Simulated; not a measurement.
**GaSb under biaxial strain, [111] free**

How do the gap, the valleys and the masses of GaSb change in a film strained to its substrate, grown along [111]? The cell was relaxed beforehand at this level; its volume lies 0.7 % over that of the starting entry.

Main program and level: unnamed code; DFT r2SCAN, spin-orbit coupling, plane waves, PAW; PAW set soft_1.

The database entry behind the starting cell differs from later determinations by our own check (about 0.4 % long), so it need not match the best structure at ambient conditions.

## Step 1: Starting point

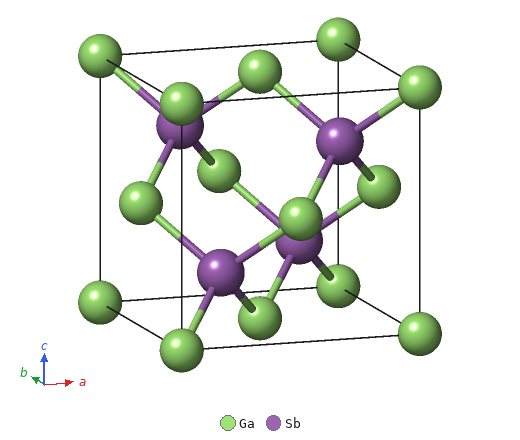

The starting structure, seen slightly off an axis (gallium green, antimony purple). This picture shows the conventional cell, with its axes. Bonds to atoms that aren't drawn are left out. Some periodic images of atoms are drawn too.

## Step 2: Tight relaxation

The runs that follow take small differences, which need a base closer to rest than an ordinary relaxation gives.

input.yaml

```yaml
crystal:
  lattice:
    - [0.0, 3.0664955282, 3.0664955282]
    - [3.0664955282, 0.0, 3.0664955282]
    - [3.0664955282, 3.0664955282, 0.0]
  atoms:
    - { symbol: Ga, position: [0.0, 0.0, 0.0] }
    - { symbol: Sb, position: [0.75, 0.75, 0.75] }
kpoints:
  mp_grid: { grid: [8, 8, 8] }
hamiltonian:
  xc: r2scan
  pseudopotentials: { kind: paw_fr, paw: { folder: soft_1 } }
scf:
  occupations: { method: gaussian, width: 0.01 }
output:
  forces: true
  stress: true
  eigenvalues: true
magnetization:
  noncollinear: true
  spin_orbit: true
relax:
  adjacent_minimum: "off"
  f_tol: 0.001
  max_steps: 60
  cell: { stress_tol: 0.01 }
```

On the command line:

```
> dft run input.yaml --threads 4 --pin off --max-ram 9216MiB --backend cpu --events-out ev --progress --plain --runs-dir out
```

Numbers of over 12 decimals in the logs are rounded to 6 here.

Log:

```text
Engine: dft, x86_64-unknown-linux-gnu
Pseudopotentials: kind: paw_fr
Pseudopotential: Ga, paw, valence charge 13, recommended cutoff 500 eV (meta_gga), soft_1/Ga.paw
Pseudopotential: Sb, paw, valence charge 15, recommended cutoff 500 eV (meta_gga), soft_1/Sb.paw
Functional definition: r2SCAN
  parameter k0 = 0.174
  parameter k1 = 0.065
  parameter a1 = 4.9479
[...]
F+E_penalty+E_count = -10276.65464661 eV   max|allowed force component| = 9.136e-17 eV/Å   (the final SCF, on the basis selected at the relaxed cell)
  cell:  # Å, volume = 57.6709 Å³
    - [0.0, 3.0664955282, 3.0664955282]
    - [3.0664955282, 0.0, 3.0664955282]
    - [3.0664955282, 3.0664955282, 0.0]
  atoms:
    - { symbol: Ga, position: [0.0, 0.0, 0.0] }
    - { symbol: Sb, position: [0.750000, 0.750000, 0.750000] }
[key lines of the parts left out:]
SCF converged after 6 iterations
Magnetization: |M| = 0.0000 μB,  M = (+0.0000, +0.0000, +0.0000) μB
Free energy (F): -10276.654647 eV
Fermi energy:    7.858404 eV
P = ⅓ Tr σ = -0.0007 GPa (-0.007 kbar)
```

It took 36 s on 4 threads of Intel Xeon at 2.50GHz (Skylake/Cascade Lake), shared host; peak memory 0.83 GiB; 2 min of CPU time.

Little changed from the start: no atom moved by 0.005 Å and no cell edge by 0.1 %.

This step gave:

| Quantity | Value |
| --- | --- |
| free energy | -10276.6546 eV |
| pressure | -6.77e-4 GPa |
| energy per atom | -5138.3273 eV |
| volume per atom | 28.84 Å³/atom |
| VBM k | 0, 0, 0 |
| CBM k | 0, 0, 0 |
| gap on the ground-state mesh | 0.2017 eV |
| direct gap on the ground-state mesh | 0.2017 eV |

## Step 3: Cell, strain +0 %

A self-consistent run at this geometry gives its density, potential and energy.

The unstrained member of the series.

Changes to input.yaml since step 2:

```diff
@@ -14,3 +14,3 @@
 scf:
-  occupations: { method: gaussian, width: 0.01 }
+  occupations: { method: gaussian, width: 0.02 }
 output:
@@ -22,6 +22 @@
   spin_orbit: true
-relax:
-  adjacent_minimum: "off"
-  f_tol: 0.001
-  max_steps: 60
-  cell: { stress_tol: 0.01 }
```

Log:

```text
[...]
Crystal: 2 atoms, lattice volume = 57.671 Å³
Basis set: ecut = 500 eV, 1459 PW (Γ), exchange–correlation on 128×128×128 points (64 copies of the dense FFT grid, shifted against one another)
Bands: 36, of which v1, the nominal top of the filled ones, is band 28 counted from 1 (27 counted from 0)
[...]
k-point 0: bands = [... 24 lower, 7.7574, 7.7574, 7.7574, 7.7574, 7.9591, 7.9591, 10.3952, 10.3952, ... 4 higher]
  k-point 1: bands = [... 24 lower, 7.0531, 7.0531, 7.4842, 7.4847, 8.8573, 8.8573, 10.8130, 10.8130, ... 4 higher]
  k-point 2: bands = [... 24 lower, 6.5902, 6.5902, 7.0053, 7.0056, 8.6297, 8.6297, 11.3550, 11.3550, ... 4 higher]
  k-point 28: bands = [... 24 lower, 3.8981, 4.2218, 4.3382, 4.3545, 11.3216, 11.6947, 12.1577, 12.2007, ... 4 higher]
[key lines of the parts left out:]
SCF converged after 8 iterations
Magnetization: |M| = 0.0000 μB,  M = (+0.0000, +0.0000, +0.0000) μB
Free energy (F): -10276.654647 eV
Fermi energy:    7.858902 eV
P = ⅓ Tr σ = -0.0005 GPa (-0.005 kbar)
```

The job ended after 17 s (4 threads; peak memory 0.81 GiB).

The pressure is 0.00 GPa.

The run ends at a pressure of 0.00 GPa.

## Step 4: Band edges, strain +0 %

The curvature is taken from levels at small steps around each extremum, in 13 directions and at two step lengths.

input.yaml, the sections that differ from step 3:

```yaml
scf:
  occupations: { method: gaussian, width: 0.01 }
  n_extra_bands: 16
output:
  eigenvalues: true
  eigenstates:
    kpoints:
      - [0.0, 0.0, 0.0]
      - [0.0, 0.003904383, 0.003904383]
      - [0.003904383, 0.0, 0.003904383]
      - [0.003904383, 0.003904383, 0.0]
      - [0.002760816, 0.002760816, 0.005521632]
      - [-0.002760816, 0.002760816, 0.0]
      - [0.002760816, 0.005521632, 0.002760816]
      - [-0.002760816, 0.0, 0.002760816]
      [... 204 more points cut here ...]
checkpoint:
  read: start.run
  write: ck
  compress: false
  write_wavefunctions: false
  write_every: 100000
# crystal, kpoints, hamiltonian, magnetization: as in step 3
```

Log:

```text
[...]
Crystal: 2 atoms, lattice volume = 57.671 Å³
Basis set: ecut = 500 eV, 1459 PW (Γ), exchange–correlation on 128×128×128 points (64 copies of the dense FFT grid, shifted against one another)
Bands: 44, of which v1, the nominal top of the filled ones, is band 28 counted from 1 (27 counted from 0)
Symmetry: 24 space group operations + 24 with time reversal
[...]
k-point 0: bands = [... 24 lower, 7.7574, 7.7574, 7.7574, 7.7574, 7.9591, 7.9591, 10.3952, 10.3952, ... 12 higher]
  k-point 1: bands = [... 24 lower, 7.0530, 7.0530, 7.4842, 7.4847, 8.8573, 8.8573, 10.8130, 10.8130, ... 12 higher]
  k-point 2: bands = [... 24 lower, 6.5902, 6.5902, 7.0053, 7.0056, 8.6297, 8.6297, 11.3550, 11.3550, ... 12 higher]
  k-point 28: bands = [... 24 lower, 3.8981, 4.2218, 4.3382, 4.3545, 11.3216, 11.6947, 12.1577, 12.2007, ... 12 higher]
[key lines of the parts left out:]
SCF converged after 3 iterations
Magnetization: |M| = 0.0000 μB,  M = (+0.0000, +0.0000, +0.0000) μB
Free energy (F): -10276.654647 eV
Fermi energy:    7.858395 eV
```

It took 74 s on 4 threads; peak memory 1.1 GiB; 4.7 min of CPU time.

Principal masses from central differences at 0.008 and 0.03 1/Å; none where several bands meet, where no mass tensor could be fitted or where the gap at the point is too small for a parabola. Band extrema:

```
      band  point  k1      k2      k3  valleys in the zone  degeneracy  E - E_VBM (eV)  direct gap there (eV)  m1 (m_e)  m2 (m_e)  m3 (m_e)  DOS mass of one valley (m_e)  conductivity mass (m_e)  non-parabolicity (1/eV)
conduction      Γ   0       0       0                    1           2          0.2017                 0.2017    0.0154    0.0154    0.0154                        0.0154                   0.0154                      4.1
conduction      L   0       0    -0.5                    4           2          0.4669                  1.699    0.0876    0.0876      1.68                         0.235                    0.128                     0.51
conduction    Γ-X   0  0.4162  0.4162                    6           2          0.8791                  3.538     0.198     0.198      1.27                         0.368                    0.275                        -
   valence      Γ   0       0       0                    1           4               0                 0.2017         -         -         -                             -                        -                        -
```

The gap is 0.202 eV.

## Step 5: Cell, strain -0.5 %

The strain in the plane is imposed. The free axis is adjusted in a few runs until its stress vanishes, with the ions relaxed where symmetry leaves them free; the last run is shown.

The cell differs from the one that the last finished run ended in (α 60.0 → 59.7°, β 60.0 → 59.7°, γ 60.0 → 59.7°).

input.yaml, the sections that differ from step 4:

```yaml
crystal:
  lattice:
    - [0.0147629801, 3.0659260306, 3.0659260306]
    - [3.0659260306, 0.0147629801, 3.0659260306]
    - [3.0659260306, 3.0659260306, 0.0147629801]
  atoms:
    - { symbol: Ga, position: [0.0, 0.0, 0.0] }
    - { symbol: Sb, position: [0.75, 0.75, 0.75] }
scf:
  occupations: { method: gaussian, width: 0.02 }
output:
  forces: true
  stress: true
  eigenvalues: true
relax:
  adjacent_minimum: "off"
  f_tol: 0.001
  max_steps: 60
# kpoints, hamiltonian, magnetization: as in step 4
# checkpoint: removed
```

Log:

```text
[...]
k-point 64: bands = [... 24 lower, 6.2474, 6.2474, 6.6505, 6.6505, 8.4154, 8.4154, 11.6437, 11.6437, ... 4 higher]
--- Relaxed structure (4 steps of the walk, 4 accepted, 0 SCFs on fresh bases) ---
  F+E_penalty+E_count = -10276.65351891 eV   max|allowed force component| = 1.905e-4 eV/Å
  atoms:
    - { symbol: Ga, position: [-0.000331109, -0.000331109, -0.000331109] }
    - { symbol: Sb, position: [0.750331, 0.750331, 0.750331] }
[key lines of the parts left out:]
SCF converged after 2 iterations
Magnetization: |M| = 0.0000 μB,  M = (+0.0000, +0.0000, +0.0000) μB
Free energy (F): -10276.653519 eV
Fermi energy:    8.000645 eV
P = ⅓ Tr σ = 0.4226 GPa (4.226 kbar)
```

Wall time 2.1 min (4 threads); peak memory 0.93 GiB; 7.8 min of CPU time.

Hardly anything moved in the relaxation; the energy changed by under 0.2 meV an atom.

With a free strain of +0.22 %, built into this cell, the stress on the free axis is gone.

## Step 6: Band edges, strain -0.5 %

input.yaml

```yaml
crystal:
  lattice:
    - [0.0147629801, 3.0659260306, 3.0659260306]
    - [3.0659260306, 0.0147629801, 3.0659260306]
    - [3.0659260306, 3.0659260306, 0.0147629801]
  atoms:
    - { symbol: Ga, position: [-0.0003311087, -0.0003311087, -0.0003311087] }
    - { symbol: Sb, position: [0.7503311087, 0.7503311087, 0.7503311087] }
kpoints:
  mp_grid: { grid: [8, 8, 8] }
hamiltonian:
  xc: r2scan
  pseudopotentials: { kind: paw_fr, paw: { folder: soft_1 } }
scf:
  occupations: { method: gaussian, width: 0.01 }
  n_extra_bands: 16
output:
  eigenvalues: true
  eigenstates:
    kpoints:
      - [0.0, 0.0, 0.0]
      - [1.8797e-05, 0.003903658, 0.003903658]
      - [0.003903658, 1.8797e-05, 0.003903658]
      - [0.003903658, 0.003903658, 1.8797e-05]
      - [0.002773595, 0.002773595, 0.005520606]
      - [-0.002747012, 0.002747012, 0.0]
      - [0.002773595, 0.005520606, 0.002773595]
      - [-0.002747012, 0.0, 0.002747012]
      [... 204 more points cut here ...]
magnetization:
  noncollinear: true
  spin_orbit: true
checkpoint:
  read: start.run
  write: ck
  compress: false
  write_wavefunctions: false
  write_every: 100000
```

Log:

```text
[...]
Crystal: 2 atoms, lattice volume = 57.223 Å³
Basis set: ecut = 500 eV, 1459 PW (Γ), exchange–correlation on 128×128×128 points (64 copies of the dense FFT grid, shifted against one another)
Bands: 44, of which v1, the nominal top of the filled ones, is band 28 counted from 1 (27 counted from 0)
Symmetry: 6 space group operations + 6 with time reversal
[...]
k-point 0: bands = [... 24 lower, 7.8408, 7.8408, 7.8809, 7.8809, 8.1204, 8.1204, 10.4923, 10.4923, ... 12 higher]
  k-point 1: bands = [... 24 lower, 7.1387, 7.1503, 7.5772, 7.5772, 8.9756, 8.9797, 10.9066, 10.9101, ... 12 higher]
  k-point 2: bands = [... 24 lower, 6.6712, 6.6762, 7.0907, 7.0907, 8.7319, 8.7359, 11.4532, 11.4579, ... 12 higher]
  k-point 64: bands = [... 24 lower, 6.2474, 6.2474, 6.6505, 6.6505, 8.4154, 8.4154, 11.6437, 11.6437, ... 12 higher]
[key lines of the parts left out:]
SCF converged after 3 iterations
Magnetization: |M| = 0.0000 μB,  M = (+0.0000, +0.0000, +0.0000) μB
Free energy (F): -10276.653519 eV
Fermi energy:    8.000645 eV
```

The job ended after 91 s (4 threads; peak memory 1.1 GiB).

Principal masses from central differences at 0.008 and 0.03 1/Å; none where several bands meet, where no mass tensor could be fitted or where the gap at the point is too small for a parabola; none for the valence maximum, since another band lies close below it and the curvature changes within a few kT or between the two step lengths. Band extrema:

```
      band  point   k1   k2   k3  valleys in the zone  degeneracy  E - E_VBM (eV)  direct gap there (eV)  m1 (m_e)  m2 (m_e)  m3 (m_e)  DOS mass of one valley (m_e)  conductivity mass (m_e)  non-parabolicity (1/eV)
conduction      Γ    0    0    0                    1           2          0.2395                 0.2395    0.0185    0.0185    0.0195                        0.0188                   0.0188                      3.3
conduction      L    0  0.5    0                    3           2           0.441                  1.718    0.0873    0.0884      1.68                         0.235                    0.128                     0.52
conduction      L  0.5  0.5  0.5                    1           2          0.5345                  1.765    0.0889    0.0889       1.7                         0.238                     0.13                     0.51
   valence      Γ    0    0    0                    1           2               0                 0.2395         -         -         -                             -                        -                        -
```

The gap is 0.239 eV, +38 meV against the first member of the series.

## Step 7: Cell, strain +0.5 %

The cell differs from the one that the last finished run ended in (α 59.7 → 60.3°, β 59.7 → 60.3°, γ 59.7 → 60.3°; other edges change by under 0.2 %).

input.yaml, the sections that differ from step 6:

```yaml
crystal:
  lattice:
    - [-0.0147629801, 3.0670650258, 3.0670650258]
    - [3.0670650258, -0.0147629801, 3.0670650258]
    - [3.0670650258, 3.0670650258, -0.0147629801]
  atoms:
    - { symbol: Ga, position: [0.0, 0.0, 0.0] }
    - { symbol: Sb, position: [0.75, 0.75, 0.75] }
scf:
  occupations: { method: gaussian, width: 0.02 }
output:
  forces: true
  stress: true
  eigenvalues: true
relax:
  adjacent_minimum: "off"
  f_tol: 0.001
  max_steps: 60
# kpoints, hamiltonian, magnetization: as in step 6
# checkpoint: removed
```

Log:

```text
[...]
Crystal: 2 atoms, lattice volume = 58.120 Å³
Basis set: ecut = 500 eV, 1459 PW (Γ), exchange–correlation on 128×128×128 points (64 copies of the dense FFT grid, shifted against one another)
Bands: 36, of which v1, the nominal top of the filled ones, is band 28 counted from 1 (27 counted from 0)
[...]
k-point 64: bands = [... 24 lower, 6.0042, 6.0042, 6.4023, 6.4023, 8.0375, 8.0375, 11.3836, 11.3836, ... 4 higher]
--- Relaxed structure (4 steps of the walk, 4 accepted, 0 SCFs on fresh bases) ---
  F+E_penalty+E_count = -10276.65355031 eV   max|allowed force component| = 3.289e-4 eV/Å
  atoms:
    - { symbol: Ga, position: [0.000319063, 0.000319063, 0.000319063] }
    - { symbol: Sb, position: [0.749681, 0.749681, 0.749681] }
[key lines of the parts left out:]
SCF converged after 2 iterations
Magnetization: |M| = 0.0000 μB,  M = (+0.0000, +0.0000, +0.0000) μB
Free energy (F): -10276.653550 eV
Fermi energy:    7.736277 eV
P = ⅓ Tr σ = -0.4020 GPa (-4.020 kbar)
```

Elapsed: 2.1 min, on 4 threads; peak memory 0.94 GiB.

Hardly anything moved in the relaxation; the energy changed by under 0.2 meV an atom.

With a free strain of -0.22 %, built into this cell, the stress on the free axis is gone.

## Step 8: Band edges, strain +0.5 %

input.yaml

```yaml
crystal:
  lattice:
    - [-0.0147629801, 3.0670650258, 3.0670650258]
    - [3.0670650258, -0.0147629801, 3.0670650258]
    - [3.0670650258, 3.0670650258, -0.0147629801]
  atoms:
    - { symbol: Ga, position: [0.0003190632, 0.0003190632, 0.0003190632] }
    - { symbol: Sb, position: [0.7496809368, 0.7496809368, 0.7496809368] }
kpoints:
  mp_grid: { grid: [8, 8, 8] }
hamiltonian:
  xc: r2scan
  pseudopotentials: { kind: paw_fr, paw: { folder: soft_1 } }
scf:
  occupations: { method: gaussian, width: 0.01 }
  n_extra_bands: 16
output:
  eigenvalues: true
  eigenstates:
    kpoints:
      - [0.0, 0.0, 0.0]
      - [-1.8797e-05, 0.003905108, 0.003905108]
      - [0.003905108, -1.8797e-05, 0.003905108]
      - [0.003905108, 0.003905108, -1.8797e-05]
      - [0.002748037, 0.002748037, 0.005522657]
      - [-0.00277462, 0.00277462, 0.0]
      - [0.002748037, 0.005522657, 0.002748037]
      - [-0.00277462, 0.0, 0.00277462]
      [... 204 more points cut here ...]
magnetization:
  noncollinear: true
  spin_orbit: true
checkpoint:
  read: start.run
  write: ck
  compress: false
  write_wavefunctions: false
  write_every: 100000
```

Log:

```text
[...]
Crystal: 2 atoms, lattice volume = 58.120 Å³
Basis set: ecut = 500 eV, 1459 PW (Γ), exchange–correlation on 128×128×128 points (64 copies of the dense FFT grid, shifted against one another)
Bands: 44, of which v1, the nominal top of the filled ones, is band 28 counted from 1 (27 counted from 0)
Symmetry: 6 space group operations + 6 with time reversal
[...]
k-point 0: bands = [... 24 lower, 7.6372, 7.6372, 7.6722, 7.6722, 7.8004, 7.8004, 10.2937, 10.2937, ... 12 higher]
  k-point 1: bands = [... 24 lower, 6.9552, 6.9656, 7.3949, 7.3949, 8.7334, 8.7380, 10.7100, 10.7126, ... 12 higher]
  k-point 2: bands = [... 24 lower, 6.5040, 6.5086, 6.9228, 6.9228, 8.5241, 8.5282, 11.2495, 11.2535, ... 12 higher]
  k-point 64: bands = [... 24 lower, 6.0042, 6.0042, 6.4023, 6.4023, 8.0375, 8.0375, 11.3836, 11.3836, ... 12 higher]
[key lines of the parts left out:]
SCF converged after 3 iterations
Magnetization: |M| = 0.0000 μB,  M = (+0.0000, +0.0000, +0.0000) μB
Free energy (F): -10276.653550 eV
Fermi energy:    7.736277 eV
```

Run time: 90 s. Hardware: 4 threads; peak memory 1.1 GiB.

Principal masses from central differences at 0.008 and 0.03 1/Å; none where several bands meet, where no mass tensor could be fitted or where the gap at the point is too small for a parabola; none for the valence maximum, since another band lies close below it and the curvature changes within a few kT or between the two step lengths. Band extrema:

```
      band  point   k1   k2   k3  valleys in the zone  degeneracy  E - E_VBM (eV)  direct gap there (eV)  m1 (m_e)  m2 (m_e)  m3 (m_e)  DOS mass of one valley (m_e)  conductivity mass (m_e)  non-parabolicity (1/eV)
conduction      Γ    0    0    0                    1           2          0.1282                 0.1282    0.0112    0.0127    0.0127                        0.0122                   0.0121                      5.1
conduction      L    0  0.5    0                    3           2          0.4552                  1.679    0.0869     0.088      1.69                         0.234                    0.128                     0.52
conduction      L  0.5  0.5  0.5                    1           2          0.3653                  1.635    0.0864    0.0864      1.66                         0.231                    0.126                     0.53
   valence      Γ    0    0    0                    1           2               0                 0.1282         -         -         -                             -                        -                        -
```

The gap is 0.128 eV, -73 meV against the first member of the series.

[end of part 1 of 3]

[Launcher and loader lines and one remark on files are left out of these logs.]

[Logs are printed without paths, hosts, clocks, repeated set-up lines and the standing remarks that a program may print on its own settings, such as how far it seeks lower states.]

[Hosts, paths, dates, database ids (printed as entryN), source tags and the programs' standing remarks are cut or masked in the printed files.]
